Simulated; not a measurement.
# Au: thermal expansion from first principles

Gold (Au), cubic, space group Fm3̄m (No. 225), with a = 4.083 Å. Computed with PBEsol phonons in the quasi-harmonic approximation.

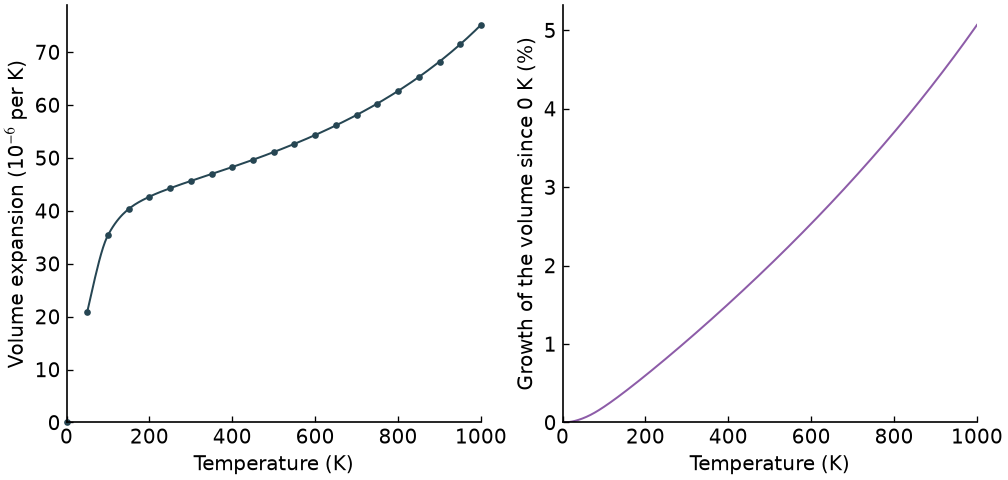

At 300 K the volume grows by 45.7 × 10⁻⁶ per kelvin, which is 15.2 × 10⁻⁶ for a length. From 0 to 1000 K the volume grows by 5.07 % in all. These are quasi-harmonic values: phonons at several volumes, no other anharmonic effects.

Wall times in the study that this comes from, which may hold more runs than are used here (unnamed code, PBEsol, Au, 1 atom), all on 4 threads of Arm Neoverse V2, shared host:

| run | k-mesh | cutoff | q-mesh | wall time |
| --- | --- | --- | --- | --- |
| SCF | 8×8×8 | 420 eV | – | 0.31 s |
| cell relaxation | 18×18×18 | 420 eV | – | 3 s |
| cell relaxation | 20×20×20 | 420 eV | – | 3 s |
| DFPT phonons and thermal expansion | 20×20×20 | 487.2 eV | 2×2×2 | 5.2 min |
